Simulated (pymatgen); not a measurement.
# Which structure gives this powder pattern?

A compound of magnesium and selenium in the ratio 1 : 1, with a density of 4.24 g/cm³, gives this powder pattern with Cu Kα₁ radiation (1.5406 Å). What is its structure?

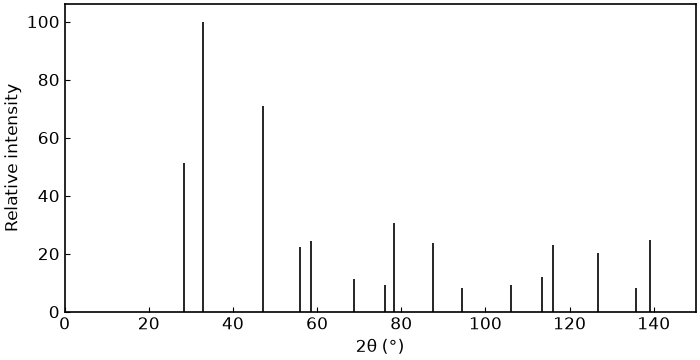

## Solution

1. With Cu Kα₁ radiation (1.5406 Å) the first seven lines stand at 2θ = 28.34°, 32.83°, 47.12°, 55.90°, 58.62°, 68.84° and 76.04°. Their sin² θ stand to each other as 3, 4, 8, 11, 12, 16 and 19, sums of three squares. Only lines with all indices odd or all even occur, so the lattice is face-centred cubic, with a = 5.451 Å.
2. A formula unit weighs 103.3 g/mol. With the density of 4.24 g/cm³ the cell holds ρa³N_A/M = 4.00 of them, so four.
3. Four magnesium atoms on a face-centred lattice leave two likely places for the four selenium atoms: halfway along the edges (rock salt) or at a quarter of the cell's diagonals (zinc blende). In rock salt the two kinds scatter in phase for (200) and in opposite phase for (111); in zinc blende it is (200) that they weaken. Counting electrons, (200) should have about 2.4 times the intensity of (111) in rock salt and 0.20 times in zinc blende. The pattern shows 2.0, so it is rock salt.

MgSe has the rock salt structure, space group Fm3̄m, a = 5.451 Å. Each atom has six neighbours of the other kind at a/2 = 2.73 Å. (The pattern is a simulation.)

Measured cost: 1.9 s on 1 thread of Arm Neoverse N1, shared host (pymatgen, X-ray powder pattern, MgSe).
